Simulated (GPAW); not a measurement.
## AlAs (F-43m): refractive index against wavelength

The refractive index of AlAs (F-43m) below the direct gap (1.87 eV on the mesh) is read from one computed spectrum, n = √(Re ε).

Symmetry: F-43m, No. 216, cubic system. The conventional cell has a = 5.661 Å, b = 5.661 Å, c = 5.661 Å, α = 90.00°, β = 90.00°, γ = 90.00°. As on site c is surrounded by 4 Al at 2.45 Å. Al on site a is surrounded by 4 As at 2.45 Å.

Method: GPAW 26.7.0, LDA, RPA, k-mesh 11×11×11, local fields up to 50 eV, Lorentzian half width 0.15 eV.

Launch of the response step: `OMP_NUM_THREADS=1 python df.py`. The run took 2.5 min, its band step included, on 1 thread of Arm Neoverse N1, with other jobs on the host.

```tsv
wavelength (nm)	photon energy E (eV)	n
3000	0.413	3.0537
2000	0.620	3.0720
1550	0.800	?
1310	0.946	3.1188
1064	1.165	3.1651
```

In the single-oscillator model n² − 1 = E₀E_d/(E₀² − E²), so 1/(n² − 1) = E₀/E_d − E²/(E₀E_d) is linear in E².

Working, on the rows shown:

| x = E² (eV²) | y = 1/(n² − 1) |
| --- | --- |
| 0.170801 | 0.120119 |
| 0.384302 | 0.118523 |
| 0.895757 | 0.114588 |
| 1.35784 | 0.110891 |

Means: x̄ = 0.70218, ȳ = 0.11603. Σ(x − x̄)(y − ȳ) = -0.006614, Σ(x − x̄)² = 0.8508. Slope = -0.006614 / 0.8508 = -0.007774; intercept = ȳ − slope · x̄ = 0.12149. Turned back into n, the line misses the rows shown by at most 0.00077.

Q: What does the fit predict for the withheld row, and how well does it do?

A: At x = 0.63984 the line gives y = 0.11651, that is 3.0956. The run gave 3.0949, so the interpolation is off by 0.00068, 0.6 % of the range in the table.

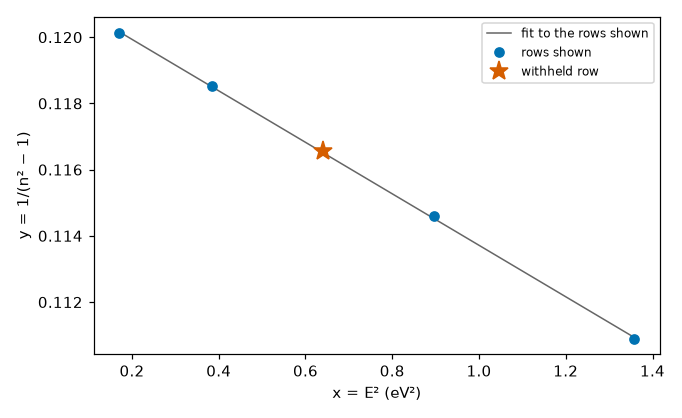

Refitted with all rows, the slope is -0.007777 and the intercept 0.1215. These give E₀ = √(intercept/−slope) = 3.95 eV and E_d = E₀/intercept = 32.5 eV; E₀ is 2.1 times the direct gap. The electronic limit at long wavelengths, without lattice vibrations, is n = √(1 + 1/intercept) = 3.038. Excitons are left out; LDA gaps are as a rule too small. The values come from a sum over the points of one k-mesh and carry its error, which grows as the direct gap shrinks. Spin-orbit coupling is left out.

[Logs are printed without paths, hosts, clocks, repeated set-up lines and the standing remarks that a program may print on its own settings, such as how far it seeks lower states.]
